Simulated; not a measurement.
**C7H12: a spread of methods and bases**

Aim: run C7H12 under a spread of inputs, and see what each costs and gives.

Program: an electronic-structure code, Gaussian basis. Level of theory: the settings change from run to run. These are calculated values, not measurements.

**1. The molecule**

The geometry comes from an earlier relaxation with PBE0-D4 in a triple-zeta def2 set; it is a stationary point, not always the lowest conformer.

19 atoms, charge 0, spin multiplicity 1.

Atoms are counted from 1 here; the program's logs count them from 0.

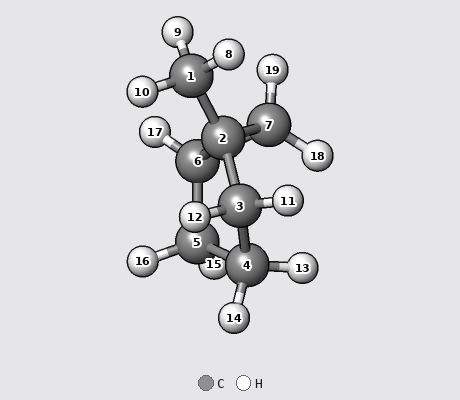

The geometry (carbon grey, hydrogen white); atoms are numbered from 1 in the order of the file.

Coordinates:

```xyz
19
charge 0, multiplicity 1
C    -1.9278    0.7341    0.6708
C    -0.5530    0.1978    0.4080
C    -0.4241   -1.2196   -0.1125
C     0.9831   -1.3083   -0.7098
C     1.2937    0.1119   -1.1991
C     0.5231    1.0103   -0.2613
C     0.6103    0.7072    1.2073
H    -2.4202    0.1847    1.4794
H    -1.8936    1.7871    0.9605
H    -2.5590    0.6506   -0.2196
H    -0.6010   -1.9760    0.6586
H    -1.1799   -1.3715   -0.8920
H     1.7003   -1.6055    0.0591
H     1.0554   -2.0511   -1.5063
H     2.3678    0.3190   -1.2163
H     0.9203    0.2540   -2.2189
H     0.3298    2.0354   -0.5573
H     1.3666    0.0148    1.5605
H     0.4082    1.5251    1.8889
```

**2. revPBE/def2-TZVPD**

This run has charge +1, multiplicity 2, coordinates scaled by 0.96, the search for lower states set to full.

Input file in.yaml:

```yaml
crystal:
  periodic: [false, false, false]
  atoms:
    - {symbol: C, position_ang: [-1.850691, 0.704731, 0.643984]}
    - {symbol: C, position_ang: [-0.530846, 0.189922, 0.391722]}
    - {symbol: C, position_ang: [-0.407106, -1.170770, -0.107970]}
    - {symbol: C, position_ang: [0.943819, -1.255978, -0.681377]}
    - {symbol: C, position_ang: [1.241945, 0.107382, -1.151165]}
    - {symbol: C, position_ang: [0.502198, 0.969857, -0.250850]}
    - {symbol: C, position_ang: [0.585881, 0.678883, 1.159041]}
    - {symbol: H, position_ang: [-2.323368, 0.177294, 1.420178]}
    - {symbol: H, position_ang: [-1.817828, 1.715592, 0.922054]}
    - {symbol: H, position_ang: [-2.456642, 0.624585, -0.210817]}
    - {symbol: H, position_ang: [-0.576985, -1.896951, 0.632222]}
    - {symbol: H, position_ang: [-1.132734, -1.316609, -0.856355]}
    - {symbol: H, position_ang: [1.632268, -1.541246, 0.056770]}
    - {symbol: H, position_ang: [1.013143, -1.969026, -1.446043]}
    - {symbol: H, position_ang: [2.273055, 0.306252, -1.167681]}
    - {symbol: H, position_ang: [0.883503, 0.243864, -2.130105]}
    - {symbol: H, position_ang: [0.316562, 1.954003, -0.535015]}
    - {symbol: H, position_ang: [1.311946, 0.014162, 1.498039]}
    - {symbol: H, position_ang: [0.391891, 1.464051, 1.813351]}
basis:
  gaussian: {orbitals: def2-TZVPD}
total_charge: 1
magnetization: {spin_polarized: true, initial_magnetization: 1}
hamiltonian: {xc: {name: revPBE}}
scf: {lower_state_search: full}
```

Launch:

```
$ dft run in.yaml --threads 2 --pin off --events-out ev --progress --plain --max-ram 32768MiB --backend cuda --devices 0, --max-vram 18GiB
```

Standard output:

```text
Functional definition: revPBE
  name "revPBE"
  cite "Zhang & Yang, Phys. Rev. Lett. 80, 890 (1998) doi:10.1103/PhysRevLett.80.890"
  cite "Perdew, Burke & Ernzerhof, Phys. Rev. Lett. 77, 3865 (1996) doi:10.1103/PhysRevLett.77.3865"
  parameter kappa = 1.245
  parameter beta = 0.06672455060314922
  exchange = pbe_x(kappa = kappa, mu = beta*pi^2/3)
  correlation = pbe_c(beta = beta)
1830 factors; their error is unknown
mean field evaluation 1: about -7412.1557 eV, gradient 8.3e1 eV
mean field evaluation 2: about -7313.0453 eV, gradient 1.6e2 eV
mean field evaluation 4: about -7441.7811 eV, gradient 2.4e1 eV
mean field evaluation 8: about -7444.5419 eV, gradient 4.6e-1 eV
mean field evaluation 16: about -7444.4554 eV, gradient 3.6e-3 eV
mean field evaluation 32: about -7444.4554 eV, gradient 2.8e-5 eV
mean field evaluation 64: about -7410.5419 eV, gradient 8.3e1 eV
mean field -7444.45537496 eV, -273.5786889966 hartree, gradient 2.8e-5 eV, S^2 0.751527; 8 other end points of the search recorded, 0 dependent functions left out
reference -7444.45543406 eV, -273.5786911687 hartree; 27, 26 occupied and 340, 341 virtual orbitals, 1830 factors
Total energy: -7444.45543406 eV, -273.5786911687 hartree
```

It took 11 s on 1 × H100 (card shared with other runs) with 2 threads of AMD EPYC 7R13, shared host.

⟨S²⟩ 0.752.

**3. wB97X/ANO-RCC-VTZP**

This run has coordinates scaled by 1.25.

Input file in.yaml:

```yaml
crystal:
  periodic: [false, false, false]
  atoms:
    - {symbol: C, position_ang: [-2.409754, 0.917619, 0.838521]}
    - {symbol: C, position_ang: [-0.691205, 0.247294, 0.510054]}
    - {symbol: C, position_ang: [-0.530086, -1.524440, -0.140586]}
    - {symbol: C, position_ang: [1.228930, -1.635388, -0.887210]}
    - {symbol: C, position_ang: [1.617116, 0.139821, -1.498912]}
    - {symbol: C, position_ang: [0.653904, 1.262835, -0.326627]}
    - {symbol: C, position_ang: [0.762865, 0.883962, 1.509168]}
    - {symbol: H, position_ang: [-3.025219, 0.230852, 1.849191]}
    - {symbol: H, position_ang: [-2.366964, 2.233844, 1.200591]}
    - {symbol: H, position_ang: [-3.198752, 0.813262, -0.274502]}
    - {symbol: H, position_ang: [-0.751283, -2.469989, 0.823206]}
    - {symbol: H, position_ang: [-1.474914, -1.714335, -1.115046]}
    - {symbol: H, position_ang: [2.125349, -2.006831, 0.073919]}
    - {symbol: H, position_ang: [1.319197, -2.563835, -1.882869]}
    - {symbol: H, position_ang: [2.959707, 0.398766, -1.520419]}
    - {symbol: H, position_ang: [1.150394, 0.317531, -2.773574]}
    - {symbol: H, position_ang: [0.412190, 2.544275, -0.696635]}
    - {symbol: H, position_ang: [1.708263, 0.018440, 1.950572]}
    - {symbol: H, position_ang: [0.510274, 1.906317, 2.361134]}
basis:
  gaussian: {orbitals: ANO-RCC-VTZP}
hamiltonian: {xc: {name: wB97X}}
```

Launched as before.

Standard output, cut to the lines that bear on the results:

```text
Functional definition: wB97X
  name "wB97X"
  cite "Chai & Head-Gordon, J. Chem. Phys. 128, 084106 (2008) doi:10.1063/1.2834918"
  cite "Becke, J. Chem. Phys. 107, 8554 (1997) doi:10.1063/1.475007"
[...]
  # The coefficients of nought are those of the uniform gas.
[...]
      + exact_x_lr(omega)
[...]
      + integral(e_c_pw_opposite_spin*poly(b97_u_opposite, 1, cos1, cos2, cos3, cos4))
2177 factors; their error is unknown
682 factors; integrals over basis functions are off by at most 1.3e-5 eV
[...]
mean field -7438.87778690 eV, -273.3737164161 hartree, gradient 4.3e-5 eV, S^2 0.000000; 0 other end points of the search recorded, 0 dependent functions left out
reference -7438.87771076 eV, -273.3737136179 hartree; 27, 27 occupied and 351, 351 virtual orbitals, 2177 factors
Total energy: -7438.87771076 eV, -273.3737136179 hartree
Relativity: scalar
```

It took 12 s on 1 × H100 (card shared with other runs) with 2 threads of AMD EPYC 7R13, shared host; peak host memory 1.2 GiB.

**4. B97/6-31G***

Options: finite nuclei, high accuracy.

Input file in.yaml:

```yaml
crystal:
  periodic: [false, false, false]
  atoms:
    - {symbol: C, position_ang: [-1.927803, 0.734095, 0.670817]}
    - {symbol: C, position_ang: [-0.552964, 0.197835, 0.408043]}
    - {symbol: C, position_ang: [-0.424069, -1.219552, -0.112469]}
    - {symbol: C, position_ang: [0.983144, -1.308310, -0.709768]}
    - {symbol: C, position_ang: [1.293693, 0.111857, -1.199130]}
    - {symbol: C, position_ang: [0.523123, 1.010268, -0.261302]}
    - {symbol: C, position_ang: [0.610292, 0.707170, 1.207334]}
    - {symbol: H, position_ang: [-2.420175, 0.184681, 1.479352]}
    - {symbol: H, position_ang: [-1.893571, 1.787076, 0.960473]}
    - {symbol: H, position_ang: [-2.559002, 0.650609, -0.219601]}
    - {symbol: H, position_ang: [-0.601026, -1.975991, 0.658565]}
    - {symbol: H, position_ang: [-1.179931, -1.371468, -0.892037]}
    - {symbol: H, position_ang: [1.700279, -1.605465, 0.059135]}
    - {symbol: H, position_ang: [1.055357, -2.051068, -1.506295]}
    - {symbol: H, position_ang: [2.367766, 0.319013, -1.216335]}
    - {symbol: H, position_ang: [0.920315, 0.254025, -2.218859]}
    - {symbol: H, position_ang: [0.329752, 2.035420, -0.557308]}
    - {symbol: H, position_ang: [1.366610, 0.014752, 1.560458]}
    - {symbol: H, position_ang: [0.408220, 1.525054, 1.888907]}
basis:
  gaussian: {orbitals: "6-31G*", nuclear_model: gaussian}
hamiltonian: {xc: {name: B97}}
accuracy: high
output: {forces: true}
```

Launch:

```
$ dft run in.yaml --threads 2 --pin off --events-out ev --progress --plain --max-ram 32768MiB --backend cpu
```

Standard output, cut to the lines that bear on the results:

```text
Functional definition: B97
  name "B97"
  cite "Becke, J. Chem. Phys. 107, 8554 (1997) doi:10.1063/1.475007"
[...]
      + integral(e_c_pw_opposite_spin*poly(b97_u_opposite, cos0, cos1, cos2))
3278 factors; integrals over basis functions are off by at most 3.1e-9 eV
[...]
mean field -7451.85537918 eV, -273.8506341358 hartree, gradient 8.6e-8 eV, S^2 0.000000; 0 other end points of the search recorded, 0 dependent functions left out
[...]
reference -7451.85538107 eV, -273.8506342052 hartree; 27, 27 occupied and 102, 102 virtual orbitals, 3278 factors
Total energy: -7451.85538107 eV, -273.8506342052 hartree
Atom 0 at    -1.927803     0.734095     0.670817 Å, force    -0.277402     0.084675     0.053636 eV/Å
Atom 1 at    -0.552964     0.197835     0.408043 Å, force    -0.369067    -0.176838     0.051508 eV/Å
[...]
Atom 9 at    -2.559002     0.650609    -0.219601 Å, force    -0.131631     0.001008    -0.136358 eV/Å
Atom 10 at    -0.601026    -1.975991     0.658565 Å, force    -0.041956    -0.145841     0.118236 eV/Å
Atom 11 at    -1.179931    -1.371468    -0.892037 Å, force    -0.120654    -0.055619    -0.126782 eV/Å
Atom 12 at     1.700279    -1.605465     0.059135 Å, force     0.129952    -0.074007     0.114469 eV/Å
Atom 13 at     1.055357    -2.051068    -1.506295 Å, force     0.023699    -0.139707    -0.133988 eV/Å
Atom 14 at     2.367766     0.319013    -1.216335 Å, force     0.188241     0.037334    -0.022239 eV/Å
Atom 15 at     0.920315     0.254025    -2.218859 Å, force    -0.043468     0.021961    -0.182466 eV/Å
Atom 16 at     0.329752     2.035420    -0.557308 Å, force    -0.011945     0.190552    -0.075392 eV/Å
Atom 17 at     1.366610     0.014752     1.560458 Å, force     0.135925    -0.079025     0.125652 eV/Å
Atom 18 at     0.408220     1.525054     1.888907 Å, force     0.004414     0.138546     0.156503 eV/Å
Dipole moment:    -0.019585    -0.008981    -0.027090 e Å
```

It took 30 s on 2 threads of AMD EPYC 7R13, shared host; peak memory 1 GiB.

Largest force 0.653 eV/Å, dipole 0.17 D.

**5. wB97/def2-TZVPP**

This run has atoms shaken by 0.08 Å.

Input file in.yaml:

```yaml
crystal:
  periodic: [false, false, false]
  atoms:
    - {symbol: C, position_ang: [-1.960414, 0.776538, 0.577527]}
    - {symbol: C, position_ang: [-0.432184, 0.244816, 0.414332]}
    - {symbol: C, position_ang: [-0.476006, -1.279809, -0.039501]}
    - {symbol: C, position_ang: [0.903267, -1.388620, -0.552499]}
    - {symbol: C, position_ang: [1.268064, 0.217497, -1.097664]}
    - {symbol: C, position_ang: [0.523368, 1.046556, -0.270710]}
    - {symbol: C, position_ang: [0.600609, 0.652685, 1.221731]}
    - {symbol: H, position_ang: [-2.319296, 0.130148, 1.414201]}
    - {symbol: H, position_ang: [-1.777875, 1.865605, 0.898537]}
    - {symbol: H, position_ang: [-2.535072, 0.619511, -0.126551]}
    - {symbol: H, position_ang: [-0.501309, -1.975788, 0.581464]}
    - {symbol: H, position_ang: [-1.112194, -1.369328, -0.929349]}
    - {symbol: H, position_ang: [1.703437, -1.558687, -0.021131]}
    - {symbol: H, position_ang: [1.007356, -2.005728, -1.574311]}
    - {symbol: H, position_ang: [2.279342, 0.370057, -1.295775]}
    - {symbol: H, position_ang: [0.879480, 0.241803, -2.217287]}
    - {symbol: H, position_ang: [0.299897, 1.997901, -0.627146]}
    - {symbol: H, position_ang: [1.470587, 0.023051, 1.663830]}
    - {symbol: H, position_ang: [0.490745, 1.501740, 1.878173]}
basis:
  gaussian: {orbitals: def2-TZVPP}
hamiltonian: {xc: {name: wB97}}
output: {forces: true}
```

Launch:

```
$ dft run in.yaml --threads 2 --pin off --events-out ev --progress --plain --max-ram 32768MiB --backend cuda --devices 0, --max-vram 18GiB
```

Standard output, cut to the lines that bear on the results:

```text
Functional definition: wB97
  name "wB97"
  cite "Chai & Head-Gordon, J. Chem. Phys. 128, 084106 (2008) doi:10.1063/1.2834918"
  cite "Becke, J. Chem. Phys. 107, 8554 (1997) doi:10.1063/1.475007"
[...]
  # The coefficients of nought are those of the uniform gas.
[...]
      + integral(e_c_pw_opposite_spin*poly(b97_u_opposite, 1, cos1, cos2, cos3, cos4))
1968 factors; their error is unknown
634 factors; integrals over basis functions are off by at most 1.8e-5 eV
[...]
mean field -7451.66449199 eV, -273.8436191610 hartree, gradient 1.3e-5 eV, S^2 0.000000; 0 other end points of the search recorded, 0 dependent functions left out
[...]
reference -7451.66447947 eV, -273.8436187009 hartree; 27, 27 occupied and 358, 358 virtual orbitals, 1968 factors
Total energy: -7451.66447947 eV, -273.8436187009 hartree
[...]
Atom 9 at    -2.535072     0.619511    -0.126551 Å, force    -5.342329    -1.152808    -7.699958 eV/Å
Atom 10 at    -0.501309    -1.975788     0.581464 Å, force    -1.743428    -5.850940     6.260943 eV/Å
Atom 11 at    -1.112194    -1.369328    -0.929349 Å, force    -0.374909    -0.161633     0.658944 eV/Å
Atom 12 at     1.703437    -1.558687    -0.021131 Å, force     3.751421    -1.697036     3.758776 eV/Å
Atom 13 at     1.007356    -2.005728    -1.574311 Å, force    -0.209419     0.918415     2.478697 eV/Å
Atom 14 at     2.279342     0.370057    -1.295775 Å, force     2.175995     0.299558     0.469211 eV/Å
Atom 15 at     0.879480     0.241803    -2.217287 Å, force     0.234521     0.073706     2.022030 eV/Å
Atom 16 at     0.299897     1.997901    -0.627146 Å, force    -0.495318     1.802124     0.058373 eV/Å
Atom 17 at     1.470587     0.023051     1.663830 Å, force    -1.714598     0.716348    -1.326502 eV/Å
Atom 18 at     0.490745     1.501740     1.878173 Å, force    -0.505271     0.166218     0.269801 eV/Å
Dipole moment:    -0.012792    -0.017097     0.007695 e Å
```

It took 4.9 s on 1 × H100 (card shared with other runs) with 2 threads of AMD EPYC 7R13, shared host.

Largest force 12.916 eV/Å, dipole 0.11 D.

**6. revPBE0/def2-TZVPP**

This run has D4 dispersion, the search for lower states set to off.

Input file in.yaml:

```yaml
crystal:
  periodic: [false, false, false]
  atoms:
    - {symbol: C, position_ang: [-1.927803, 0.734095, 0.670817]}
    - {symbol: C, position_ang: [-0.552964, 0.197835, 0.408043]}
    - {symbol: C, position_ang: [-0.424069, -1.219552, -0.112469]}
    - {symbol: C, position_ang: [0.983144, -1.308310, -0.709768]}
    - {symbol: C, position_ang: [1.293693, 0.111857, -1.199130]}
    - {symbol: C, position_ang: [0.523123, 1.010268, -0.261302]}
    - {symbol: C, position_ang: [0.610292, 0.707170, 1.207334]}
    - {symbol: H, position_ang: [-2.420175, 0.184681, 1.479352]}
    - {symbol: H, position_ang: [-1.893571, 1.787076, 0.960473]}
    - {symbol: H, position_ang: [-2.559002, 0.650609, -0.219601]}
    - {symbol: H, position_ang: [-0.601026, -1.975991, 0.658565]}
    - {symbol: H, position_ang: [-1.179931, -1.371468, -0.892037]}
    - {symbol: H, position_ang: [1.700279, -1.605465, 0.059135]}
    - {symbol: H, position_ang: [1.055357, -2.051068, -1.506295]}
    - {symbol: H, position_ang: [2.367766, 0.319013, -1.216335]}
    - {symbol: H, position_ang: [0.920315, 0.254025, -2.218859]}
    - {symbol: H, position_ang: [0.329752, 2.035420, -0.557308]}
    - {symbol: H, position_ang: [1.366610, 0.014752, 1.560458]}
    - {symbol: H, position_ang: [0.408220, 1.525054, 1.888907]}
basis:
  gaussian: {orbitals: def2-TZVPP}
hamiltonian: {xc: {name: revPBE0}, dispersion: d4}
scf: {lower_state_search: off}
output: {forces: true}
```

Same command.

Standard output, cut to the lines that bear on the results:

```text
Functional definition: revPBE0
  name "revPBE0"
  cite "Zhang & Yang, Phys. Rev. Lett. 80, 890 (1998) doi:10.1103/PhysRevLett.80.890"
  cite "Adamo & Barone, J. Chem. Phys. 110, 6158 (1999) doi:10.1063/1.478522"
  cite "Perdew, Burke & Ernzerhof, Phys. Rev. Lett. 77, 3865 (1996) doi:10.1103/PhysRevLett.77.3865"
[...]
1968 factors; their error is unknown
[...]
mean field -7454.22456004 eV, -273.9376999266 hartree, gradient 4.1e-6 eV, S^2 0.000000; 0 other end points of the search recorded, 0 dependent functions left out
[...]
reference -7454.22460966 eV, -273.9377017500 hartree; 27, 27 occupied and 358, 358 virtual orbitals, 1968 factors
Total energy: -7455.28006444 eV, -273.9764889978 hartree
Atom 0 at    -1.927803     0.734095     0.670817 Å, force    -0.092586     0.044417     0.016381 eV/Å
[...]
Atom 11 at    -1.179931    -1.371468    -0.892037 Å, force     0.014756     0.001140     0.012745 eV/Å
Atom 12 at     1.700279    -1.605465     0.059135 Å, force    -0.011043     0.002888    -0.014248 eV/Å
Atom 13 at     1.055357    -2.051068    -1.506295 Å, force    -0.001751     0.007334     0.006839 eV/Å
Atom 14 at     2.367766     0.319013    -1.216335 Å, force    -0.012977    -0.001411     0.001206 eV/Å
Atom 15 at     0.920315     0.254025    -2.218859 Å, force     0.003586    -0.002210     0.010704 eV/Å
Atom 16 at     0.329752     2.035420    -0.557308 Å, force     0.003899    -0.019780     0.004457 eV/Å
Atom 17 at     1.366610     0.014752     1.560458 Å, force    -0.018391     0.020850    -0.001793 eV/Å
Atom 18 at     0.408220     1.525054     1.888907 Å, force     0.006134    -0.013498    -0.009089 eV/Å
Dipole moment:    -0.021263    -0.007606    -0.028237 e Å
Checks for a lower state left out: stability, starts, cluster_reference, orbital_swaps, neighbouring_geometries, increment
```

Run time: 4.3 s. Hardware: 1 × H100 (card shared with other runs) with 2 threads of AMD EPYC 7R13, shared host.

Largest force 0.156 eV/Å, dipole 0.17 D.

**7. CAM-B3LYP/aug-cc-pVTZ**

Set apart from the defaults: unrestricted orbitals, atoms shaken by 0.08 Å, the search for lower states set to light.

Input file in.yaml:

```yaml
crystal:
  periodic: [false, false, false]
  atoms:
    - {symbol: C, position_ang: [-2.043113, 0.768491, 0.799390]}
    - {symbol: C, position_ang: [-0.607271, 0.193352, 0.329386]}
    - {symbol: C, position_ang: [-0.399639, -1.276862, -0.147423]}
    - {symbol: C, position_ang: [0.908623, -1.226853, -0.646416]}
    - {symbol: C, position_ang: [1.397659, 0.156734, -1.236995]}
    - {symbol: C, position_ang: [0.627119, 0.895230, -0.263213]}
    - {symbol: C, position_ang: [0.714369, 0.746433, 1.162445]}
    - {symbol: H, position_ang: [-2.421606, -0.025046, 1.441971]}
    - {symbol: H, position_ang: [-1.941058, 1.934618, 0.985632]}
    - {symbol: H, position_ang: [-2.690520, 0.728311, -0.237539]}
    - {symbol: H, position_ang: [-0.794285, -2.035752, 0.622409]}
    - {symbol: H, position_ang: [-1.120401, -1.316757, -0.810281]}
    - {symbol: H, position_ang: [1.552509, -1.616404, 0.020875]}
    - {symbol: H, position_ang: [1.024662, -2.178037, -1.404202]}
    - {symbol: H, position_ang: [2.300994, 0.330405, -1.130577]}
    - {symbol: H, position_ang: [0.881065, 0.197050, -2.138783]}
    - {symbol: H, position_ang: [0.332465, 1.979326, -0.473913]}
    - {symbol: H, position_ang: [1.468007, 0.109340, 1.519153]}
    - {symbol: H, position_ang: [0.539884, 1.579091, 1.921542]}
basis:
  gaussian: {orbitals: aug-cc-pVTZ}
magnetization: {spin_polarized: true, initial_magnetization: 0}
hamiltonian: {xc: {name: CAM-B3LYP}}
scf: {lower_state_search: light}
output: {forces: true}
```

Same command.

Standard output, cut to the lines that bear on the results:

```text
Functional definition: CAM-B3LYP
  name "CAM-B3LYP"
  cite "Yanai, Tew & Handy, Chem. Phys. Lett. 393, 51 (2004) doi:10.1016/j.cplett.2004.06.011"
  cite "Iikura, Tsuneda, Yanai & Hirao, J. Chem. Phys. 115, 3540 (2001) doi:10.1063/1.1383587"
  cite "Becke, Phys. Rev. A 38, 3098 (1988) doi:10.1103/PhysRevA.38.3098"
  cite "Lee, Yang & Parr, Phys. Rev. B 37, 785 (1988) doi:10.1103/PhysRevB.37.785"
  cite "Vosko, Wilk & Nusair, Can. J. Phys. 58, 1200 (1980) doi:10.1139/p80-159"
[...]
  # Exact exchange under (alpha + beta erf(omega r))/r, Becke's under what is left of 1/r.
[...]
2147 factors; their error is unknown
933 factors; integrals over basis functions are off by at most 2.2e-5 eV
[...]
mean field -7448.37931103 eV, -273.7228909877 hartree, gradient 7.1e-5 eV, S^2 0.000000; 0 other end points of the search recorded, 0 dependent functions left out
[...]
Atom 9 at    -2.690520     0.728311    -0.237539 Å, force     1.153562     0.055826     2.580199 eV/Å
Atom 10 at    -0.794285    -2.035752     0.622409 Å, force     1.563151     0.781086    -0.794462 eV/Å
Atom 11 at    -1.120401    -1.316757    -0.810281 Å, force    -3.332246    -0.668224    -4.105022 eV/Å
Atom 12 at     1.552509    -1.616404     0.020875 Å, force     2.465163    -0.578405     2.736529 eV/Å
Atom 13 at     1.024662    -2.178037    -1.404202 Å, force    -0.164187     2.363342     0.924584 eV/Å
Atom 14 at     2.300994     0.330405    -1.130577 Å, force     8.614776     1.223082     0.062381 eV/Å
Atom 15 at     0.881065     0.197050    -2.138783 Å, force     0.140338     0.663579    -2.047272 eV/Å
Atom 16 at     0.332465     1.979326    -0.473913 Å, force     0.788285    -1.244352    -0.378151 eV/Å
Atom 17 at     1.468007     0.109340     1.519153 Å, force     0.548110    -1.225724     0.592979 eV/Å
Atom 18 at     0.539884     1.579091     1.921542 Å, force     0.125132    -0.915378    -1.616610 eV/Å
Dipole moment:     0.001436    -0.006941    -0.039267 e Å
```

Run time: 14 s. Hardware: 1 × H100 (card shared with other runs) with 2 threads of AMD EPYC 7R13, shared host; peak host memory 1.5 GiB.

Largest force 10.623 eV/Å, dipole 0.19 D, ⟨S²⟩ 0.000.

[end of part 1 of 2]
